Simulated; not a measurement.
# Cs2S (Pnma): the host for defect calculations, part 2 of 3

Aim: the runs on the perfect crystal Cs2S (Pnma) that a defect calculation needs first.

Plane-wave PAW DFT, LDA; single point of the host's primitive cell on a dense mesh (the session's first sound run).

So far: The structure; Primitive cell on a dense mesh; Self-consistent run.

## 4. Defect free supercell relaxed from its symmetric sites

This cell, the one that will hold the defects, is built from the relaxed host. Its coarser k-points can move the atoms a little, so it is relaxed from the symmetric sites, as the reference for the test of stability.

This step: plane-wave PAW DFT, LDA; relaxation of the defect-free supercell from its symmetric sites.

Contents of pristine.symmetric/input.yaml:

```yaml
crystal:
  lattice:
    - [16.485641927, 0.0, 0.0]
    - [8.2428209635, 10.3725777489, 0.0]
    - [0.0, 0.0, 20.2160651735]
  atoms:
    - { symbol: Cs, position: [0.0477738732, 0.375, 0.16241268] }
    - { symbol: Cs, position: [0.2977738732, 0.875, 0.16241268] }
    - { symbol: Cs, position: [0.2022261268, 0.125, 0.33758732] }
    - { symbol: Cs, position: [0.4522261268, 0.625, 0.33758732] }
    - { symbol: Cs, position: [0.0477738732, 0.875, 0.08758732] }
    - { symbol: Cs, position: [0.2977738732, 0.375, 0.08758732] }
    - { symbol: Cs, position: [0.2022261268, 0.625, 0.41241268] }
    - { symbol: Cs, position: [0.4522261268, 0.125, 0.41241268] }
    - { symbol: Cs, position: [0.2393077219, 0.875, 0.4638394546] }
    - { symbol: Cs, position: [0.4893077219, 0.375, 0.4638394546] }
    - { symbol: Cs, position: [0.0106922781, 0.625, 0.0361605453] }
    - { symbol: Cs, position: [0.2606922781, 0.125, 0.0361605453] }
    - { symbol: Cs, position: [0.2393077219, 0.375, 0.2861605454] }
    - { symbol: Cs, position: [0.4893077219, 0.875, 0.2861605454] }
    - { symbol: Cs, position: [0.0106922781, 0.125, 0.2138394546] }
    - { symbol: Cs, position: [0.2606922781, 0.625, 0.2138394546] }
    - { symbol: S, position: [0.1914446466, 0.875, 0.3061960219] }
    - { symbol: S, position: [0.4414446466, 0.375, 0.3061960219] }
    - { symbol: S, position: [0.0585553534, 0.625, 0.1938039781] }
    - { symbol: S, position: [0.3085553534, 0.125, 0.1938039781] }
    - { symbol: S, position: [0.1914446466, 0.375, 0.4438039781] }
    - { symbol: S, position: [0.4414446466, 0.875, 0.4438039781] }
    - { symbol: S, position: [0.0585553534, 0.125, 0.0561960219] }
    - { symbol: S, position: [0.3085553534, 0.625, 0.0561960219] }
    - { symbol: Cs, position: [0.0477738732, 0.375, 0.66241268] }
    - { symbol: Cs, position: [0.2977738732, 0.875, 0.66241268] }
    - { symbol: Cs, position: [0.2022261268, 0.125, 0.83758732] }
    - { symbol: Cs, position: [0.4522261268, 0.625, 0.83758732] }
    - { symbol: Cs, position: [0.0477738732, 0.875, 0.58758732] }
    - { symbol: Cs, position: [0.2977738732, 0.375, 0.58758732] }
[... 60 atom lines left out ...]
    - { symbol: S, position: [0.5585553533, 0.625, 0.6938039781] }
    - { symbol: S, position: [0.8085553534, 0.125, 0.6938039781] }
    - { symbol: S, position: [0.6914446466, 0.375, 0.9438039781] }
    - { symbol: S, position: [0.9414446466, 0.875, 0.9438039781] }
    - { symbol: S, position: [0.5585553533, 0.125, 0.5561960219] }
    - { symbol: S, position: [0.8085553534, 0.625, 0.5561960219] }
basis:
  ecutwfc: 420
  xc_grid: 2
hamiltonian:
  xc: lda
kpoints:
  mp_grid: { grid: [1, 1, 1] }
scf:
  occupations: { method: fermi_dirac, width: 0.01 }
  max_iter: 80
output:
  forces: true
relax:
  f_tol: 0.01
  max_steps: 60
  escape_saddle: false
checkpoint:
  write: "../pristine.symmetric.run"
  compress: false
  write_wavefunctions: false
  write_every: 100000
```

On the command line:

```
dft run input.yaml --threads 4 --pin off --max-ram 15073MiB --backend cpu --events-out ev --progress --plain --runs-dir out
```

Numbers of over 12 decimals in the logs are rounded to 6 here.

Output:

```text
[... repeated set-up lines and file paths are left out, and long positions are rounded to six places ...]
[...]
Crystal: 96 atoms, lattice volume = 3456.919 Å³
Basis set: ecut = 420 eV, 67587 PW (Γ), exchange–correlation on 240×180×288 points (8 copies of the dense FFT grid, shifted against one another)
Bands: 480, of which v1, the nominal top of the filled ones, is band 384 counted from 1 (383 counted from 0)
Symmetry: 64 space group operations
[...]
k-points: 1
[...]
SCF iter   1: F=—  HF=-380244.853558 eV  |F-HF|=—  |Δ(HF+E_count)|=         —  Δρ=4.61e-3  dr2=1.19e0  ethr=1.77e-3  ⟨swp⟩=11.0  Hψ=2866  notcnv=0  defer=31
[...]
SCF iter   6: F=-380244.531264 eV  HF=-380244.531264 eV  |F-HF|=1.05e-9  |Δ(HF+E_count)|=   9.42e-6  Δρ=3.18e-6  dr2=4.86e-7  ethr=3.26e-10  ⟨swp⟩=4.0  Hψ=1633  notcnv=0
SCF 1 converged in 6 iterations: F = -380244.531264 eV  dr2 = 4.86e-7
[...]
relax step   1: F+E_penalty+E_count = -380244.53126448 eV  Δ(F+E_penalty+E_count) = +0.000e0 eV  max|allowed force component| = 2.333e-2 eV/Å  Δτ_max = 0.0000 Å  (6 SCF iters, dr2 threshold 2.50e-6 eV, accepted)
[... the SCF cycles and remarks between the steps are left out from here to the last step ...]
relax step   2: F+E_penalty+E_count = -380244.54563309 eV  Δ(F+E_penalty+E_count) = -1.437e-2 eV  max|allowed force component| = 1.132e-2 eV/Å  Δτ_max = 0.0141 Å  (6 SCF iters, accepted)
SCF iter   1: F=—  HF=-380244.549105 eV  |F-HF|=—  |Δ(HF+E_count)|=         —  Δρ=3.10e-4  dr2=3.86e-3  ethr=5.47e-6  ⟨swp⟩=5.0  Hψ=1118  notcnv=0  defer=92
[...]
SCF iter   6: F=-380244.549030 eV  HF=-380244.549030 eV  |F-HF|=7.74e-9  |Δ(HF+E_count)|=  4.66e-10  Δρ=5.56e-7  dr2=1.75e-8  ethr=1.30e-11  ⟨swp⟩=4.0  Hψ=1284  notcnv=0
SCF 3 converged in 6 iterations: F = -380244.549030 eV  dr2 = 1.75e-8
relax step   3: F+E_penalty+E_count = -380244.54903043 eV  Δ(F+E_penalty+E_count) = -3.397e-3 eV  max|allowed force component| = 2.663e-3 eV/Å  Δτ_max = 0.0109 Å  (6 SCF iters, accepted)
SCF converged after 6 iterations
Free energy (F): -380244.549030 eV
[...]
Internal energy: -380244.549030 eV  (E = F + TS)
E sigma→0 (E₀):  -380244.549030 eV
Fermi energy:    6.884386 eV
[...]
--- Forces (eV/Å), atoms counted from 1 ---
  atom   1  Cs     0.00258544     0.00000000     0.00168085
  atom   2  Cs     0.00258544     0.00000000     0.00168085
  atom   3  Cs    -0.00258544     0.00000000    -0.00168085
  atom   4  Cs    -0.00258544    -0.00000000    -0.00168085
  atom   5  Cs     0.00258544     0.00000000    -0.00168085
  atom   6  Cs     0.00258544     0.00000000    -0.00168085
  atom   7  Cs    -0.00258544    -0.00000000     0.00168085
  atom   8  Cs    -0.00258544    -0.00000000     0.00168085
  atom   9  Cs     0.00052111     0.00000000     0.00096096
  atom  10  Cs     0.00052111    -0.00000000     0.00096096
  atom  11  Cs    -0.00052111     0.00000000    -0.00096096
  atom  12  Cs    -0.00052111     0.00000000    -0.00096096
  atom  13  Cs     0.00052111     0.00000000    -0.00096096
  atom  14  Cs     0.00052111     0.00000000    -0.00096096
  atom  15  Cs    -0.00052111    -0.00000000     0.00096096
  atom  16  Cs    -0.00052111    -0.00000000     0.00096096
  atom  17  S      0.00266258    -0.00000000    -0.00251419
  atom  18  S      0.00266258     0.00000000    -0.00251419
  atom  19  S     -0.00266258     0.00000000     0.00251419
  atom  20  S     -0.00266258     0.00000000     0.00251419
  atom  21  S      0.00266258     0.00000000     0.00251419
  atom  22  S      0.00266258     0.00000000     0.00251419
  atom  23  S     -0.00266258    -0.00000000    -0.00251419
  atom  24  S     -0.00266258     0.00000000    -0.00251419
  atom  25  Cs     0.00258544    -0.00000000     0.00168085
  atom  26  Cs     0.00258544    -0.00000000     0.00168085
  atom  27  Cs    -0.00258544    -0.00000000    -0.00168085
  atom  28  Cs    -0.00258544    -0.00000000    -0.00168085
  atom  29  Cs     0.00258544    -0.00000000    -0.00168085
  atom  30  Cs     0.00258544     0.00000000    -0.00168085
  atom  31  Cs    -0.00258544    -0.00000000     0.00168085
  atom  32  Cs    -0.00258544    -0.00000000     0.00168085
  atom  33  Cs     0.00052111    -0.00000000     0.00096096
  atom  34  Cs     0.00052111    -0.00000000     0.00096096
  atom  35  Cs    -0.00052111     0.00000000    -0.00096096
  atom  36  Cs    -0.00052111     0.00000000    -0.00096096
  atom  37  Cs     0.00052111     0.00000000    -0.00096096
  atom  38  Cs     0.00052111     0.00000000    -0.00096096
  atom  39  Cs    -0.00052111    -0.00000000     0.00096096
  atom  40  Cs    -0.00052111    -0.00000000     0.00096096
[...]
atom  85  Cs     0.00052111     0.00000000    -0.00096096
  atom  86  Cs     0.00052111     0.00000000    -0.00096096
  atom  87  Cs    -0.00052111    -0.00000000     0.00096096
  atom  88  Cs    -0.00052111    -0.00000000     0.00096096
  atom  89  S      0.00266258    -0.00000000    -0.00251419
  atom  90  S      0.00266258    -0.00000000    -0.00251419
  atom  91  S     -0.00266258     0.00000000     0.00251419
  atom  92  S     -0.00266258     0.00000000     0.00251419
  atom  93  S      0.00266258     0.00000000     0.00251419
  atom  94  S      0.00266258     0.00000000     0.00251419
  atom  95  S     -0.00266258    -0.00000000    -0.00251419
  atom  96  S     -0.00266258    -0.00000000    -0.00251419
  max |Σ_I F_I| component: 1.65e-17 eV/Å
--- Relaxed structure (3 steps of the walk, 3 accepted, 0 SCFs on fresh bases) ---
  F+E_penalty+E_count = -380244.54903043 eV   max|allowed force component| = 2.663e-3 eV/Å
  atoms:
    - { symbol: Cs, position: [0.047975, 0.375, 0.162556] }
    - { symbol: Cs, position: [0.297975, 0.875, 0.162556] }
    - { symbol: Cs, position: [0.202025, 0.125, 0.337444] }
    - { symbol: Cs, position: [0.452025, 0.625, 0.337444] }
    - { symbol: Cs, position: [0.047975, 0.875, 0.087444] }
    - { symbol: Cs, position: [0.297975, 0.375, 0.087444] }
    - { symbol: Cs, position: [0.202025, 0.625, 0.412556] }
    - { symbol: Cs, position: [0.452025, 0.125, 0.412556] }
    - { symbol: Cs, position: [0.239094, 0.875, 0.462748] }
    - { symbol: Cs, position: [0.489094, 0.375, 0.462748] }
    - { symbol: Cs, position: [0.010906, 0.625, 0.037252] }
    - { symbol: Cs, position: [0.260906, 0.125, 0.037252] }
    - { symbol: Cs, position: [0.239094, 0.375, 0.287252] }
    - { symbol: Cs, position: [0.489094, 0.875, 0.287252] }
    - { symbol: Cs, position: [0.010906, 0.125, 0.212748] }
    - { symbol: Cs, position: [0.260906, 0.625, 0.212748] }
    - { symbol: S, position: [0.190799, 0.875, 0.305200] }
    - { symbol: S, position: [0.440799, 0.375, 0.305200] }
    - { symbol: S, position: [0.059201, 0.625, 0.194800] }
    - { symbol: S, position: [0.309201, 0.125, 0.194800] }
    - { symbol: S, position: [0.190799, 0.375, 0.444800] }
    - { symbol: S, position: [0.440799, 0.875, 0.444800] }
    - { symbol: S, position: [0.059201, 0.125, 0.055200] }
    - { symbol: S, position: [0.309201, 0.625, 0.055200] }
    - { symbol: Cs, position: [0.047975, 0.375, 0.662556] }
    - { symbol: Cs, position: [0.297975, 0.875, 0.662556] }
    - { symbol: Cs, position: [0.202025, 0.125, 0.837444] }
    - { symbol: Cs, position: [0.452025, 0.625, 0.837444] }
    - { symbol: Cs, position: [0.047975, 0.875, 0.587444] }
    - { symbol: Cs, position: [0.297975, 0.375, 0.587444] }
    - { symbol: Cs, position: [0.202025, 0.625, 0.912556] }
    - { symbol: Cs, position: [0.452025, 0.125, 0.912556] }
    - { symbol: Cs, position: [0.239094, 0.875, 0.962748] }
    - { symbol: Cs, position: [0.489094, 0.375, 0.962748] }
    - { symbol: Cs, position: [0.010906, 0.625, 0.537252] }
    - { symbol: Cs, position: [0.260906, 0.125, 0.537252] }
    - { symbol: Cs, position: [0.239094, 0.375, 0.787252] }
    - { symbol: Cs, position: [0.489094, 0.875, 0.787252] }
    - { symbol: Cs, position: [0.010906, 0.125, 0.712748] }
    - { symbol: Cs, position: [0.260906, 0.625, 0.712748] }
    - { symbol: S, position: [0.190799, 0.875, 0.805200] }
    - { symbol: S, position: [0.440799, 0.375, 0.805200] }
    - { symbol: S, position: [0.059201, 0.625, 0.694800] }
    - { symbol: S, position: [0.309201, 0.125, 0.694800] }
    - { symbol: S, position: [0.190799, 0.375, 0.944800] }
    - { symbol: S, position: [0.440799, 0.875, 0.944800] }
    - { symbol: S, position: [0.059201, 0.125, 0.555200] }
    - { symbol: S, position: [0.309201, 0.625, 0.555200] }
    - { symbol: Cs, position: [0.547975, 0.375, 0.162556] }
    - { symbol: Cs, position: [0.797975, 0.875, 0.162556] }
    - { symbol: Cs, position: [0.702025, 0.125, 0.337444] }
    - { symbol: Cs, position: [0.952025, 0.625, 0.337444] }
    - { symbol: Cs, position: [0.547975, 0.875, 0.087444] }
    - { symbol: Cs, position: [0.797975, 0.375, 0.087444] }
    - { symbol: Cs, position: [0.702025, 0.625, 0.412556] }
    - { symbol: Cs, position: [0.952025, 0.125, 0.412556] }
[...]
- { symbol: S, position: [0.690799, 0.875, 0.305200] }
    - { symbol: S, position: [0.940799, 0.375, 0.305200] }
    - { symbol: S, position: [0.559201, 0.625, 0.194800] }
    - { symbol: S, position: [0.809201, 0.125, 0.194800] }
    - { symbol: S, position: [0.690799, 0.375, 0.444800] }
    - { symbol: S, position: [0.940799, 0.875, 0.444800] }
    - { symbol: S, position: [0.559201, 0.125, 0.055200] }
    - { symbol: S, position: [0.809201, 0.625, 0.055200] }
[...]
- { symbol: Cs, position: [0.547975, 0.875, 0.587444] }
    - { symbol: Cs, position: [0.797975, 0.375, 0.587444] }
    - { symbol: Cs, position: [0.702025, 0.625, 0.912556] }
    - { symbol: Cs, position: [0.952025, 0.125, 0.912556] }
    - { symbol: Cs, position: [0.739094, 0.875, 0.962748] }
    - { symbol: Cs, position: [0.989094, 0.375, 0.962748] }
    - { symbol: Cs, position: [0.510906, 0.625, 0.537252] }
    - { symbol: Cs, position: [0.760906, 0.125, 0.537252] }
    - { symbol: Cs, position: [0.739094, 0.375, 0.787252] }
    - { symbol: Cs, position: [0.989094, 0.875, 0.787252] }
    - { symbol: Cs, position: [0.510906, 0.125, 0.712748] }
    - { symbol: Cs, position: [0.760906, 0.625, 0.712748] }
    - { symbol: S, position: [0.690799, 0.875, 0.805200] }
    - { symbol: S, position: [0.940799, 0.375, 0.805200] }
    - { symbol: S, position: [0.559201, 0.625, 0.694800] }
    - { symbol: S, position: [0.809201, 0.125, 0.694800] }
    - { symbol: S, position: [0.690799, 0.375, 0.944800] }
    - { symbol: S, position: [0.940799, 0.875, 0.944800] }
    - { symbol: S, position: [0.559201, 0.125, 0.555200] }
    - { symbol: S, position: [0.809201, 0.625, 0.555200] }
```

Elapsed: 1.9 min, on 4 threads of Arm Neoverse V1, shared host; peak memory 4.1 GiB.

Step by step:

```tsv
step	energy less that of the first step (eV)	largest force component (eV/Å)
1	0.0000	0.0233
2	-0.0144	0.0113
3	-0.0178	0.0027
```

The run keeps the 64 symmetry operations that it works with, so distortions that break them were not tested.

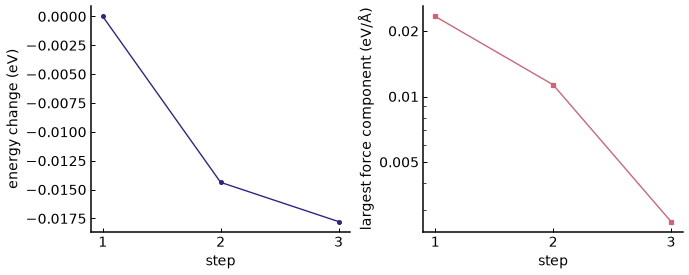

Energy and largest force along the relaxation.

The atoms that moved most (Å):

```tsv
atom	dx	dy	dz	length
S94	-0.011	0.000	0.020	0.023
S89	-0.011	0.000	-0.020	0.023
S90	-0.011	0.000	-0.020	0.023
S46	-0.011	0.000	0.020	0.023
S93	-0.011	0.000	0.020	0.023
S45	-0.011	0.000	0.020	0.023
S70	-0.011	0.000	0.020	0.023
S41	-0.011	0.000	-0.020	0.023
```

From the first step to the last the energy fell by 0.018 eV, and the largest move was 0.023 Å (S94 and 63 other atoms alike).

[end of part 2 of 3]

[Logs are printed without paths, hosts, clocks, repeated set-up lines and the standing remarks that a program may print on its own settings, such as how far it seeks lower states.]

[Hosts, paths, dates, database ids (printed as entryN), source tags and the programs' standing remarks are cut or masked in the printed files.]

[Runs of the host that timed out are not shown.]

[For some hosts the program warned that the k-mesh of the response run may be too coarse for force constants and the static dielectric constant; such warnings are not always shown.]

[The program warned that the k-mesh of a response run behind this text may be too coarse: force constants, and the static dielectric constant and all else formed from them, are not shown converged.]
